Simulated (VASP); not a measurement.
# Which axis? Three views of BaMnO₃

BaMnO₃ in the hexagonal space group P6₃mc; a = 5.690 Å and c = 4.906 Å. Cell and atoms were relaxed with PBEsol+U in VASP.

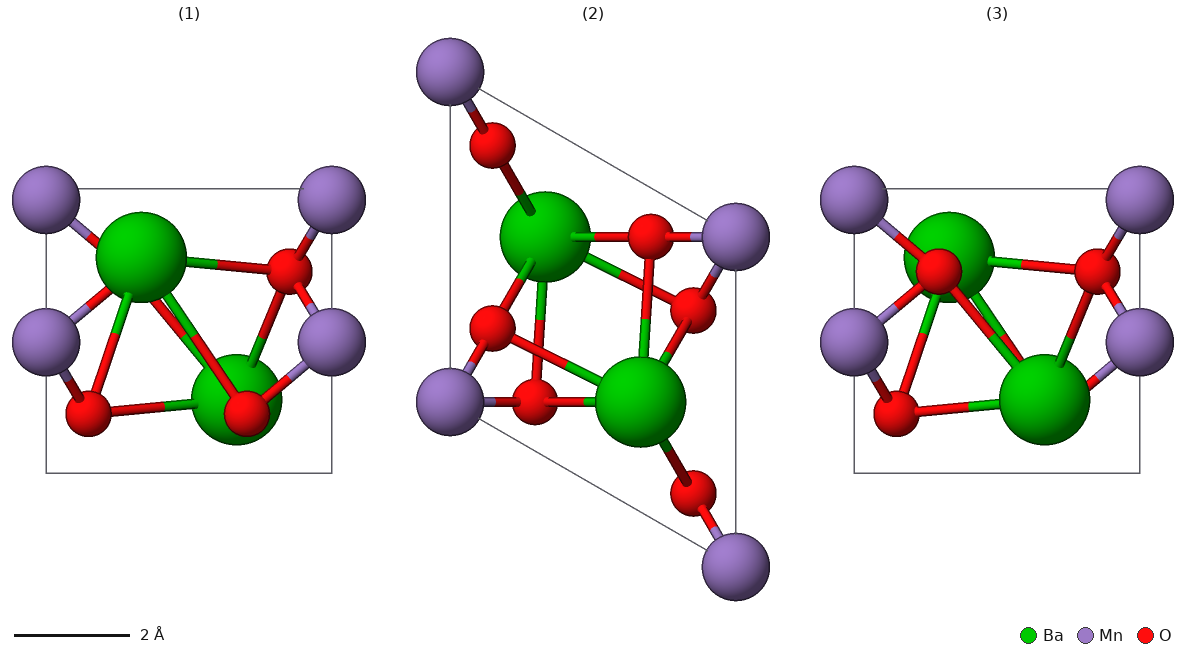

## Questions

1. Which panel looks down c?

## Answers

1. Panel (2). Down c the outline of a hexagonal cell is a rhombus with angles of 60° and 120°, 5.69 Å on a side. The other two show rectangles of 4.93 by 4.91 Å, since a and b make an angle of 120° and so one of them is seen foreshortened.

Atoms that lie behind one another merge in such a view: the 16 balls drawn show at 10 places down a, 10 places down b and 12 places down c.

The run (VASP, cell relaxation, PBEsol+U, spin-polarised, BaMnO3, 10 atoms, k-mesh 5×5×5, cutoff 520 eV) took 10 min on 8 MPI ranks of AMD EPYC 9R45 (Zen 5), shared host.
